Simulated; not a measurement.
## Field-gradient calculation, with input and output: Rh

Rh (1 atom in the cell), computed with DFT, PBEsol, PAW with the program's default frozen-core files, scalar-relativistic, no spin polarisation.

The structure derives from an entry of the Crystallography Open Database. It belongs to a series of runs on one base structure; here: zz strain of -1 %, PAW files. Figures and captions count atoms from 1; the log counts them from 0 in places.

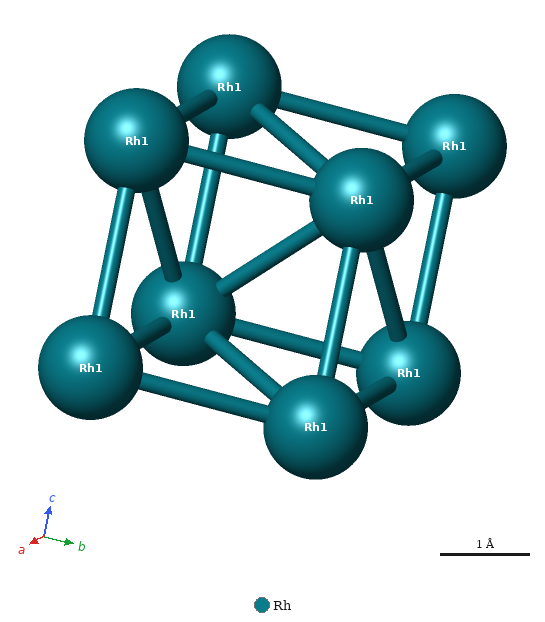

**Figure 1.** The input geometry (ball-and-stick view of the reduced cell, seen slightly off an axis; atoms are numbered from 1 in the order of the input).

**Input file**
```yaml
crystal:
  lattice:
    - [0.0, 1.90155, 1.8825345]
    - [1.90155, 0.0, 1.8825345]
    - [1.90155, 1.90155, 0.0]
  atoms:
    - { symbol: Rh, position: [0.0, 0.0, 0.0] }
kpoints:
  mp_grid: { grid: [16, 16, 16] }
scf:
  occupations: { method: fermi_dirac, width: 0.08 }
hamiltonian:
  xc: pbesol
  pseudopotentials: { kind: paw }
output:
  forces: true
  stress: true
  eigenvalues: true
  efg: { contact_densities: true }
  write_density: true
  write_potential: true
  elf: true
  volumetric_format: npy
```

Hardware: 1 thread of Arm Neoverse V1, 112 GiB of memory available, shared host.

Launch command:
```bash
dft run input.yaml --threads 1 --pin off --max-ram 3072MiB --backend cpu --events-out ev --progress --plain --runs-dir out
```

**Log**
```
Rh: output.efg is read without spin–orbit coupling, which moves field gradients at and beside such atoms by some per cent and up to a factor of two; PAW files take it under magnetization.noncollinear and magnetization.spin_orbit
Engine: dft, aarch64-unknown-linux-gnu
Pseudopotentials: kind: paw
Pseudopotential: Rh, paw, valence charge 17, recommended cutoff 420 eV (normal), Rh.paw
Functional definition: PBEsol
  exchange = pbesol_x
  correlation = pbesol_c
Crystal: 1 atoms, lattice volume = 13.614 Å³
Basis set: ecut = 420 eV, 275 PW (Γ), exchange–correlation on 36×36×36 points (8 copies of the dense FFT grid, shifted against one another)
Bands: 13, of which v1, the nominal top of the filled ones, is band 9 counted from 1 (8 counted from 0)
Symmetry: 16 space group operations
Space group: I4/mmm (ITA 139), of the structure as read, at distance tolerance 2.4e-5 Å
k-points: 349 of 4096
Non-local potential: Rh, projectors of the file, l = 0: 3, l = 1: 2, l = 2: 2, l = 3: 1
PAW form: soft (Blöchl's): semilocal exchange-correlation on the pseudo side does not see the compensation charge
PAW frozen core: Rh, regenerated for the run's functional, and the local potential with it (the file was generated under x = pbe(κ = 0.804, μ = 0.2195149727645171), c = pbe(β = 0.06672455060314922))
PAW one-centre angular grid: Rh, 590 points (default); XC on 64 Gauss nodes
Initial density: superposition of atomic densities (neutral atoms: chi_scale 0, normalization atom), corrected by the library's trained network
Initial wavefunctions: pseudopotential atomic-orbital guess
Functional: x = pbesol(κ = 0.804, μ = 0.12345679012345678), c = pbesol(β = 0.046)
SCF iter   1: F=—  HF=-6338.761116 eV  |F-HF|=—  |Δ(HF+E_count)|=         —  Δρ=9.38e-3  dr2=9.67e-3  ethr=1.77e-3  ⟨swp⟩=5.0  Hψ=25048  notcnv=0
preconditioner: auto → none  [metal: Δε(μ)=0.006 eV  Ē_g=14.104 eV  σ=0.080 eV  W_gap=0.02  n_scr=0 (ndim 8)  ℏωp=30.2 eV  f_vac=0.000  D(μ)=1.40/eV (n_scr^D=14)]
SCF iter   2: F=—  HF=-6338.758460 eV  |F-HF|=—  |Δ(HF+E_count)|=   2.66e-3  Δρ=3.68e-3  dr2=1.07e-3  ethr=5.69e-5  ⟨swp⟩=2.7  Hψ=10731  notcnv=0
SCF iter   3: F=—  HF=-6338.758151 eV  |F-HF|=—  |Δ(HF+E_count)|=   3.09e-4  Δρ=1.40e-3  dr2=4.74e-5  ethr=6.29e-6  ⟨swp⟩=2.4  Hψ=6714  notcnv=0
SCF iter   4: F=—  HF=-6338.758143 eV  |F-HF|=—  |Δ(HF+E_count)|=   8.15e-6  Δρ=9.23e-5  dr2=3.98e-7  ethr=2.79e-7  ⟨swp⟩=2.1  Hψ=7558  notcnv=0
iter 5 did not close the SCF: its close was put off for the readings that it lacked (scf_convergence_deferred on its scf_iter line)
SCF iter   5: F=-6338.758142 eV  HF=-6338.758142 eV  |F-HF|=3.97e-9  |Δ(HF+E_count)|=   8.05e-8  Δρ=2.32e-5  dr2=1.53e-8  ethr=2.34e-9  ⟨swp⟩=2.0  Hψ=7376  notcnv=0
SCF iter   6: F=-6338.758142 eV  HF=-6338.758142 eV  |F-HF|=2.18e-10  |Δ(HF+E_count)|=   1.13e-9  Δρ=4.80e-6  dr2=6.24e-10  ethr=8.99e-11  ⟨swp⟩=5.1  Hψ=22329  notcnv=0
SCF 1 converged in 6 iterations: F = -6338.758142 eV  dr2 = 6.24e-10
  greatest PAW one-centre occupation: 1.000 electrons in one spin orbital (limit 2), on the Rh atom at site 0 (counted from 0), in its partial waves of l = 0
```

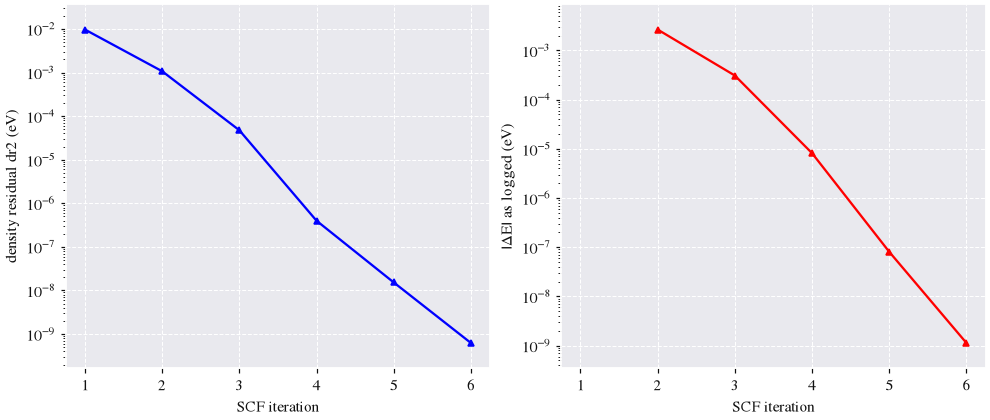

**Figure 2.** Convergence of the self-consistent field: density residual dr2 and size of the energy change against the SCF iteration. The residual falls at every step.

```
SCF converged after 6 iterations
Free energy (F): -6338.758142 eV
Harris-Foulkes:  -6338.758142 eV  (|F-HF|=2.18e-10)
Internal energy: -6338.729086 eV  (E = F + TS)
E sigma→0 (E₀):  -6338.743614 eV
Entropy (-TS):   -0.029057 eV (-29.057 meV/atom)
Fermi energy:    22.523231 eV
--- Per-component energies (eV) ---
  E_band       = -83.311744
  E_kinetic    = 573.447523
  E_local      = -1551.352479  (includes V_loc(G=0)·N_el)
  E_nonlocal   = 356.307756
  E_hartree    = 544.001474
  E_xc         = -220.726233
  E_vxc        = -278.118164  (∫ρ·V_xc dr)
  E_paw        = -3523.804309  (= ΣΔE_a)
  E_vpaw       = -271.600755  (= ΣTr[D̂ρ^β])
  E_aug_tail   = 0.000800  (compensation charges beyond the density's cutoff)
  E_ewald      = -2516.879817
  E_core_change = 0.276200  (= ΣΔE_core)
  E_smearing   = -0.029057  (= −TS)
  E_closure    = -0.000000  (closes the sum)
  Σ components = -6338.758142   (vs F -6338.758142, Δ=0.00e0)
--- Forces (eV/Å), atoms counted from 1 ---
  atom   1  Rh     0.00000000     0.00000000     0.00000000
  max |Σ_I F_I| component: 7.70e-34 eV/Å
--- Stress (GPa, compression-positive) ---
       -2.924280       0.000000       0.000000
        0.000000      -2.924280       0.000000
        0.000000       0.000000      -0.424735
  P = ⅓ Tr σ = -2.0911 GPa (-20.911 kbar)
--- PAW observables at the nuclei: V_zz in 10²¹ V/m², potentials from the cell's mean, atoms counted from 1 ---
  atom   1  Rh V_zz =    -0.110217   η = 0.0000   by run symmetry: allowed
            electrostatic potential = -7029.796548 V   contact ρ = 788683.499448 e/Å³
--- Band table (eV; the first three rows and the last of 349) ---
  k-point 0: bands = ["-56.3155", "-23.7916", "-23.7916", "-23.7864", "14.3992", "19.3465", "19.3465", "19.4561", "21.4611", "21.5941", "38.2499", "43.5213", "43.5213"]
  k-point 1: bands = ["-56.3110", "-23.8201", "-23.7959", "-23.7918", "14.5582", "19.2988", "19.4092", "19.4954", "21.4282", "21.5566", "38.4800", "42.8083", "43.7543"]
  k-point 2: bands = ["-56.2982", "-23.9052", "-23.8080", "-23.8029", "15.0081", "19.1403", "19.5645", "19.6437", "21.3692", "21.4818", "39.0767", "41.1970", "44.4220"]
  k-point 348: bands = ["-56.1547", "-24.5082", "-24.0803", "-24.0803", "16.0786", "16.4506", "23.0929", "23.5476", "23.5476", "25.8623", "35.0482", "35.6431", "35.6431"]
```

**File rho_z.tsv**
```
# z_ang	rho[e/angstrom^3]
# format = dft-planar-average/11
# lattice	0.000000000	1.901550000	1.882534500
# lattice	1.901550000	0.000000000	1.882534500
# lattice	1.901550000	1.901550000	0.000000000
# sites	1
# site	45	0.000000000	0.000000000	0.000000000
0.000000	2.526916e0
0.149400	2.424526e0
0.298800	2.135249e0
0.448200	1.718952e0
0.597600	1.271704e0
0.746999	8.812721e-1
0.896399	5.964231e-1
1.045799	4.289252e-1
1.195199	3.523476e-1
1.344599	3.310114e-1
1.493999	3.523476e-1
1.643399	4.289252e-1
1.792799	5.964231e-1
1.942198	8.812721e-1
2.091598	1.271704e0
2.240998	1.718952e0
2.390398	2.135249e0
2.539798	2.424526e0
```

**File v_z.tsv**
```
# z_ang	v_es[eV]	v_tot[eV]
# format = dft-planar-average/11
# xc	pbesol
# density_cutoff_ev	1680
# datasets	Rh=:simpson_from_first_knot:soft:shift=-741675
# lattice	0.000000000	1.901550000	1.882534500
# lattice	1.901550000	0.000000000	1.882534500
# lattice	1.901550000	1.901550000	0.000000000
# sites	1
# site	45	0.000000000	0.000000000	0.000000000
0.000000	-4.019950e0	-2.099096e1
0.149400	-3.224999e0	-2.002373e1
0.298800	-9.268923e-1	-1.722591e1
0.448200	2.633976e0	-1.288861e1
0.597600	7.067550e0	-7.488970e0
0.746999	1.181012e1	-1.708608e0
0.896399	1.615461e1	3.610571e0
1.045799	1.943261e1	7.663251e0
1.195199	2.127687e1	9.985812e0
1.344599	2.181468e1	1.068119e1
1.493999	2.127687e1	9.985812e0
1.643399	1.943261e1	7.663251e0
1.792799	1.615461e1	3.610571e0
1.942198	1.181012e1	-1.708608e0
2.091598	7.067550e0	-7.488970e0
2.240998	2.633976e0	-1.288861e1
2.390398	-9.268923e-1	-1.722591e1
2.539798	-3.224999e0	-2.002373e1
```

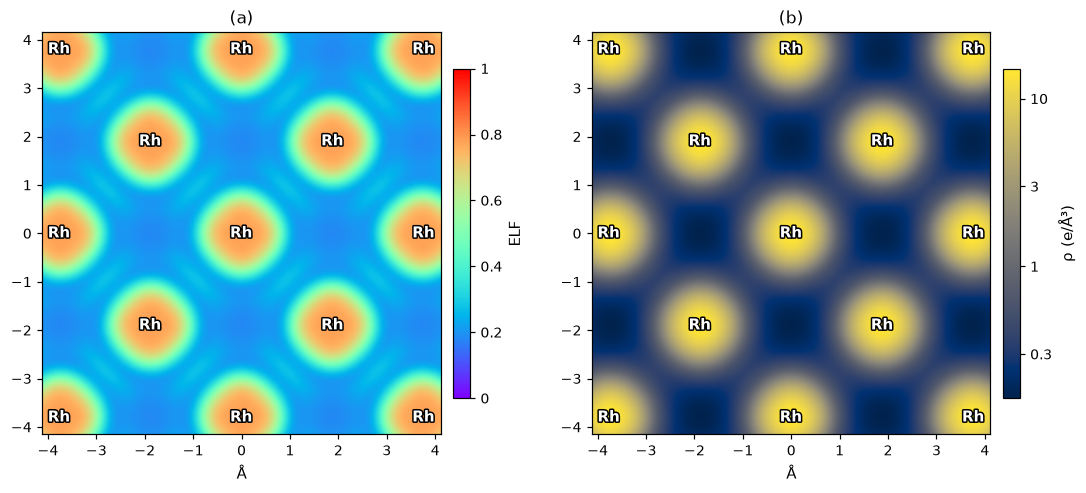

**Figure 3.** (a) ELF; (b) valence charge density (pseudo) on the (110) plane of the conventional cell. Atoms in the plane: Rh. Rh–Rh (2.68 Å): the density is about 0.38 e/Å³ at the midpoint; the ELF is about 0.30 at the midpoint; no localised pair between them. Away from the nuclei the density in this plane falls to 0.16 e/Å³ at its lowest. The strong features right at Rh lie inside the PAW spheres (semicore, d or f shells) and say nothing about bonding. In a PAW calculation such maps are meaningful between the atoms, not at the nuclei.

**Summary**

```json
{"quantity": "outcome", "value": "converged"}
{"quantity": "space group (tolerance 0.01 Å)", "value": "I4/mmm (139)"}
{"quantity": "electrons treated", "value": "17"}
{"quantity": "free energy", "value": "−6338.7581 eV"}
{"quantity": "Fermi energy", "value": "22.523 eV"}
{"quantity": "pressure", "value": "−2.09 GPa"}
{"quantity": "field gradient V_zz (10²¹ V/m²)", "value": "Rh −0.11"}
{"quantity": "largest force (length of the vector)", "value": "under 0.001 eV/Å"}
{"quantity": "wall time", "value": "6.8 s"}
{"quantity": "peak memory", "value": "0.38 GiB"}
```

**Remarks**

Warnings of the run: the field gradients leave out spin–orbit coupling.
